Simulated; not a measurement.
# Charge state 0 of H_F in LiF (Fm-3m)

How does the lattice of LiF (Fm-3m) respond to H_F at charge 0, and which states lie at the filling edge? The model is a cell of 250 host atoms with 1 F taken out and 1 H put in.

Program: an electronic-structure code. Level of theory: plane-wave PAW DFT, LDA; relaxation and single points of a defect supercell. Results are calculated unless marked as measured.

## Step 1: Starting point

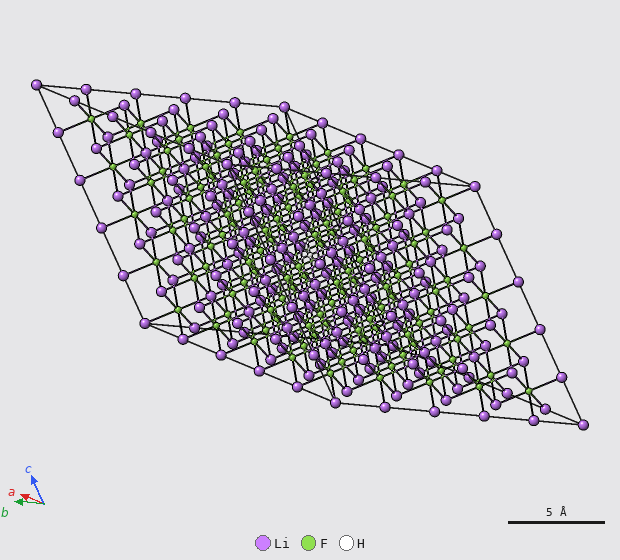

The cell as given, from a free direction (lithium purple, fluorine green, hydrogen white). Bonds to atoms that aren't drawn are left out. Some periodic images of atoms are drawn too.

The cell holds 250 atoms: 125 Li, 124 F and 1 H. Cell: a = 13.820 Å, b = 13.820 Å, c = 13.820 Å, α = 60.0°, β = 60.0°, γ = 60.0°. It derives from LiF (space group Fm-3m). Nearest the centre at fractional (0.500, 0.500, 0.500): H126 at 0.00 Å, Li127 at 1.95 Å, Li137 at 1.95 Å, Li185 at 1.95 Å, Li175 at 1.95 Å, Li177 at 1.95 Å, Li135 at 1.95 Å, F128 at 2.76 Å.

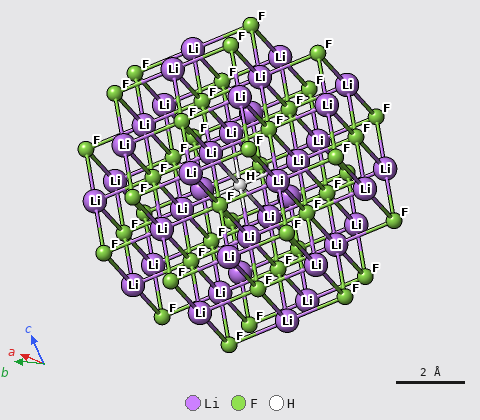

The atoms within 5 Å of the centre.

The host's dielectric constants go in as inputs: 2.09 for the electrons alone, 9.00 with the ions, computed on the host (DFPT, PBEsol, on the r2SCAN cell), and a cell off the functional's own equilibrium shifts the ionic part.

The cell's shortest repeat is 13.8 Å.

## Step 2: Relaxation, LDA

Each atom starts 0.05 Å or so off its site in a random direction: a symmetric start keeps its symmetry, and would miss off-centre moves and Jahn–Teller distortions. Forces are taken at the zone centre alone.

File q0.relax_smeared/input.yaml:

```yaml
crystal:
  lattice:
    - [0.0, 1.95444212, 1.95444212]
    - [1.95444212, 0.0, 1.95444212]
    - [1.95444212, 1.95444212, 0.0]
  atoms:
    - { symbol: Li, position: [0.0, 0.0, 0.0] }
    - { symbol: F, position: [0.5, 0.5, 0.5] }
  supercell: [5, 5, 5]
  defects: [{ substitution: { at: 125, symbol: H } }]
basis:
  ecutwfc: 420
  xc_grid: 2
hamiltonian:
  xc: lda
kpoints:
  mp_grid: { grid: [1, 1, 1] }
scf:
  occupations: { method: fermi_dirac, width: 0.01 }
  max_iter: 100
output:
  forces: true
  charged_corrections: { epsilon: 2.09, static_epsilon: 9.0 }
relax:
  f_tol: 0.01
  max_steps: 80
  random_displacement: { amplitude: 0.05, seed: 7 }
checkpoint:
  write: "../q0.relax_smeared.run"
  compress: false
  write_wavefunctions: true
  write_every: 100000
```

On the command line:

```
dft run input.yaml --threads 4 --pin off --max-ram 18841MiB --backend cpu --events-out ev --progress --plain --runs-dir out
```

Numbers of over 12 decimals in the logs are rounded to 6 here.

What it wrote:

```text
[... repeated set-up lines and file paths are left out, and long positions are rounded to six places ...]
Engine: dft, aarch64-unknown-linux-gnu
Pseudopotentials: kind: paw
Pseudopotential: Li, paw, valence charge 3, recommended cutoff 420 eV (normal), Li.paw
Pseudopotential: F, paw, valence charge 7, recommended cutoff 420 eV (normal), F.paw
Pseudopotential: H, paw, valence charge 1, recommended cutoff 420 eV (normal), H.paw
Functional definition: SPW92
  exchange = slater_x
  correlation = pw_c
Crystal: 250 atoms, lattice volume = 1866.416 Å³
Basis set: ecut = 420 eV, 36325 PW (Γ), exchange–correlation on 192×192×192 points (8 copies of the dense FFT grid, shifted against one another)
Bands: 872, of which v1, the nominal top of the filled ones, is band 622 counted from 1 (621 counted from 0)
Symmetry: 1 space group operations
k-points: 1
Non-local potential: Li, projectors of the file, l = 0: 3, l = 1: 2, l = 2: 1
Non-local potential: F, projectors of the file, l = 0: 2, l = 1: 2, l = 2: 1
Non-local potential: H, projectors of the file, l = 0: 2, l = 1: 1
PAW form: soft (Blöchl's): semilocal exchange-correlation on the pseudo side does not see the compensation charge
PAW frozen core: F, regenerated for the run's functional, and the local potential with it (the file was generated under x = pbe(κ = 0.804, μ = 0.219515), c = pbe(β = 0.066725))
PAW one-centre angular grid: Li, 110 points (default); XC on 64 Gauss nodes
PAW one-centre angular grid: F, 110 points (default); XC on 64 Gauss nodes
PAW one-centre angular grid: H, 110 points (default); XC on 64 Gauss nodes
Initial density: superposition of atomic densities (neutral atoms: chi_scale 0, normalization atom), corrected by the library's trained network
Initial wavefunctions: pseudopotential atomic-orbital guess
Functional: x = slater, c = lda
SCF iter   1: F=—  HF=-124057.283614 eV  |F-HF|=—  |Δ(HF+E_count)|=         —  Δρ=2.30e-2  dr2=6.58e0  ethr=1.77e-3  ⟨swp⟩=6.0  Hψ=3519  notcnv=0  defer=104
preconditioner: auto → Resta (q_TF=auto, 2.550 Å⁻¹)  ε∞=2.8  [insulator: Δε(μ)=7.340 eV  Ē_g=20.334 eV  σ=0.010 eV  W_gap=1.00  n_scr=530 (ndim 8)  ℏωp=27.1 eV  f_vac=0.000  D(μ)=0.00/eV (n_scr^D=0)  ε∞_Penn≈2.8]
SCF iter   2: F=—  HF=-124054.915970 eV  |F-HF|=—  |Δ(HF+E_count)|=    2.37e0  Δρ=6.65e-3  dr2=6.60e-1  ethr=5.29e-4  ⟨swp⟩=3.0  Hψ=1483  notcnv=0  defer=242
SCF iter   3: F=—  HF=-124054.630775 eV  |F-HF|=—  |Δ(HF+E_count)|=   2.85e-1  Δρ=1.72e-3  dr2=3.39e-2  ethr=5.30e-5  ⟨swp⟩=2.0  Hψ=1260  notcnv=0  defer=242
SCF iter   4: F=—  HF=-124054.621640 eV  |F-HF|=—  |Δ(HF+E_count)|=   9.14e-3  Δρ=2.47e-4  dr2=7.16e-4  ethr=2.73e-6  ⟨swp⟩=3.0  Hψ=1006  notcnv=0  defer=242
SCF iter   5: F=—  HF=-124054.622793 eV  |F-HF|=—  |Δ(HF+E_count)|=   1.15e-3  Δρ=3.25e-5  dr2=1.54e-5  ethr=5.76e-8  ⟨swp⟩=2.0  Hψ=1252  notcnv=0  defer=242
SCF iter   6: F=—  HF=-124054.622792 eV  |F-HF|=—  |Δ(HF+E_count)|=   8.53e-7  Δρ=1.68e-5  dr2=3.65e-6  ethr=2.01e-10  ⟨swp⟩=3.0  Hψ=2120  notcnv=0
SCF iter   7: F=-124054.622790 eV  HF=-124054.622791 eV  |F-HF|=4.21e-7  |Δ(HF+E_count)|=   1.26e-6  Δρ=3.13e-6  dr2=4.82e-7  ethr=2.01e-10  ⟨swp⟩=3.0  Hψ=1871  notcnv=0
SCF 1 converged in 7 iterations: F = -124054.622790 eV  dr2 = 4.82e-7
  greatest PAW one-centre occupation: 1.000 electrons in one spin orbital (limit 2), on the Li atom at site 206 (counted from 0), in its partial waves of l = 0
relax step   1: F+E_penalty+E_count = -124054.62279029 eV  Δ(F+E_penalty+E_count) = +0.000e0 eV  max|allowed force component| = 5.116e-1 eV/Å  Δτ_max = 0.0000 Å  (7 SCF iters, dr2 threshold 2.50e-6 eV, accepted)
[... the SCF cycles and remarks between the steps are left out from here to the last step ...]
relax step   2: F+E_penalty+E_count = -124055.58830823 eV  Δ(F+E_penalty+E_count) = -9.655e-1 eV  max|allowed force component| = 3.272e-1 eV/Å  Δτ_max = 0.0888 Å  (6 SCF iters, dr2 threshold 1.64e-5 eV, accepted)
relax step   3: F+E_penalty+E_count = -124056.41407494 eV  Δ(F+E_penalty+E_count) = -8.258e-1 eV  max|allowed force component| = 3.314e-2 eV/Å  Δτ_max = 0.0530 Å  (6 SCF iters, dr2 threshold 6.69e-6 eV, accepted)
SCF iter   1: F=—  HF=-124056.417296 eV  |F-HF|=—  |Δ(HF+E_count)|=         —  Δρ=5.44e-4  dr2=2.43e-3  ethr=2.40e-6  ⟨swp⟩=4.0  Hψ=1895  notcnv=0  defer=241
SCF iter   2: F=—  HF=-124056.417154 eV  |F-HF|=—  |Δ(HF+E_count)|=   1.42e-4  Δρ=2.88e-4  dr2=7.71e-4  ethr=1.96e-7  ⟨swp⟩=1.0  Hψ=1003  notcnv=0  defer=241
SCF iter   3: F=—  HF=-124056.417178 eV  |F-HF|=—  |Δ(HF+E_count)|=   2.39e-5  Δρ=2.48e-5  dr2=9.81e-6  ethr=6.20e-8  ⟨swp⟩=2.0  Hψ=1246  notcnv=0  defer=241
SCF iter   4: F=—  HF=-124056.418322 eV  |F-HF|=—  |Δ(HF+E_count)|=   1.14e-3  Δρ=8.85e-6  dr2=1.66e-6  ethr=7.89e-10  ⟨swp⟩=2.0  Hψ=1124  notcnv=0  defer=241
SCF iter   5: F=—  HF=-124056.418321 eV  |F-HF|=—  |Δ(HF+E_count)|=   4.40e-7  Δρ=2.43e-6  dr2=2.46e-7  ethr=1.33e-10  ⟨swp⟩=2.0  Hψ=1004  notcnv=0  defer=241
SCF iter   6: F=-124056.418321 eV  HF=-124056.418321 eV  |F-HF|=2.08e-8  |Δ(HF+E_count)|=   9.61e-8  Δρ=9.22e-7  dr2=2.44e-8  ethr=8.04e-12  ⟨swp⟩=3.0  Hψ=1870  notcnv=0
SCF 4 converged in 6 iterations: F = -124056.418321 eV  dr2 = 2.44e-8
relax step   4: F+E_penalty+E_count = -124056.41832121 eV  Δ(F+E_penalty+E_count) = -4.246e-3 eV  max|allowed force component| = 9.801e-4 eV/Å  Δτ_max = 0.0085 Å  (6 SCF iters, accepted)
NSCF: frozen V_eff on 1 k-points
the band table was solved once a step of the walk had ended and its energy, with any forces and stress, was formed, with the checks that follow a solve (3476 applications of the Hamiltonian). They found nothing against the state; [...]
SCF converged after 6 iterations
Free energy (F): -124056.418321 eV
Harris-Foulkes:  -124056.418321 eV  (|F-HF|=2.08e-8)
Internal energy: -124056.418321 eV  (E = F + TS)
E sigma→0 (E₀):  -124056.418321 eV
Fermi energy:    7.365124 eV
--- Per-component energies (eV) ---
  E_band       = -14012.276455
  E_kinetic    = 28535.514658
  E_local      = -76603.866854  (includes V_loc(G=0)·N_el)
  E_nonlocal   = 5308.254254
  E_hartree    = 26516.913520
  E_xc         = -11176.539099
  E_vxc        = -14484.157923  (∫ρ·V_xc dr)
  E_paw        = -25613.919794  (= ΣΔE_a)
  E_vpaw       = -9802.102836  (= ΣTr[D̂ρ^β])
  E_aug_tail   = 0.255835  (compensation charges beyond the density's cutoff)
  E_ewald      = -71037.074053
  E_core_change = 14.043213  (= ΣΔE_core)
  E_smearing   = -0.000000  (= −TS)
  E_closure    = -0.000000  (closes the sum)
  Σ components = -124056.418321   (vs F -124056.418321, Δ=0.00e0)
--- Forces (eV/Å), atoms counted from 1 ---
  atom   1  Li    -0.00005588    -0.00008818    -0.00005112
  atom   2  F     -0.00013498    -0.00005976     0.00037486
  [... 123 atoms left out ...]
  atom 126  H      0.00064108     0.00053869     0.00020758
  atom 127  Li     0.00018807    -0.00003665    -0.00058510
  atom 128  F     -0.00076946    -0.00061042    -0.00014902
  [... 6 atoms left out ...]
  atom 135  Li    -0.00003220    -0.00069753    -0.00034631
  atom 136  F     -0.00054006     0.00026260    -0.00071715
  atom 137  Li     0.00050305    -0.00020413    -0.00024636
  [... 37 atoms left out ...]
  atom 175  Li    -0.00058983    -0.00002882     0.00055413
  atom 176  F      0.00031928    -0.00032812    -0.00058629
  atom 177  Li    -0.00014037     0.00063567    -0.00037440
  [... 7 atoms left out ...]
  atom 185  Li    -0.00003630    -0.00045384     0.00055525
  [... 65 atoms left out ...]
  max |Σ_I F_I| component: 8.13e-5 eV/Å
--- Band table (eV) ---
  k-point 0: bands = ["-38.2250", "-38.1915", "-38.1914", "-38.1914", [... 864 left out ...] "20.0218", "20.0219", "20.0220", "20.0221"]
--- Relaxed structure (4 steps of the walk, 4 accepted, 0 SCFs on fresh bases) ---
  F+E_penalty+E_count = -124056.41832121 eV   max|allowed force component| = 9.801e-4 eV/Å
  atoms:
    - { symbol: Li, position: [7.41489269633793e-5, 5.1322543456208496e-5, 0.000183] }
    - { symbol: F, position: [0.100070, 0.100039, 0.100180] }
    [... 123 atoms left out ...]
    - { symbol: H, position: [0.500086, 0.500039, 0.500151] }
    - { symbol: Li, position: [0.399624, 0.399587, 0.600613] }
    - { symbol: F, position: [0.500085, 0.500049, 0.700280] }
    [... 6 atoms left out ...]
    - { symbol: Li, position: [0.399632, 0.600506, 0.399703] }
    - { symbol: F, position: [0.500088, 0.700168, 0.500159] }
    - { symbol: Li, position: [0.399630, 0.600512, 0.600614] }
    [... 37 atoms left out ...]
    - { symbol: Li, position: [0.600532, 0.399573, 0.399720] }
    - { symbol: F, position: [0.700199, 0.500043, 0.500170] }
    - { symbol: Li, position: [0.600538, 0.399595, 0.600621] }
    [... 7 atoms left out ...]
    - { symbol: Li, position: [0.600547, 0.600498, 0.399713] }
    [... 65 atoms left out ...]
```

Wall time 3 min (4 threads of Arm Neoverse V2, shared host); peak memory 4.6 GiB; 12 min of CPU time.

Relaxation path:

```tsv
step	energy less that of the first step (eV)	largest force component (eV/Å)
1	0.0000	0.5116
2	-0.9655	0.3272
3	-1.7913	0.0331
4	-1.7955	0.0010
```

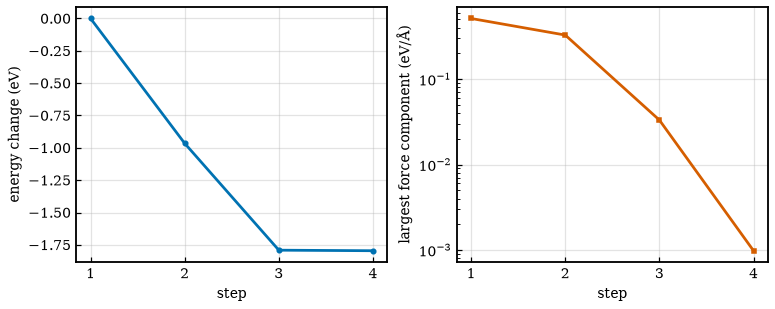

Energy and largest force along the relaxation.

The largest force component ends at 0.0010 eV/Å, within the tolerance of 0.01 eV/Å. The energy fell by 1.80 eV, counted from the randomly displaced start.

Neighbours of H126 at the end:

```tsv
atom	distance (Å)
Li175	1.963
Li135	1.963
Li127	1.963
Li185	1.963
Li177	1.963
Li137	1.964
F124	2.765
F116	2.766
F76	2.766
F134	2.766
F174	2.766
F166	2.766
F78	2.766
F86	2.766
F118	2.766
F176	2.766
```

(Continued in part 2 of 2.)

[Logs are printed without paths, hosts, clocks, repeated set-up lines and the standing remarks that a program may print on its own settings, such as how far it seeks lower states.]

[Hosts, paths, dates, database ids (printed as entryN), source tags and the programs' standing remarks are cut or masked in the printed files.]

[A defect's name tells the site on which it was built; relaxed atoms can leave that site.]

[For some hosts the program warned that the k-mesh of the response run may be too coarse for force constants and the static dielectric constant; such warnings are not shown here.]
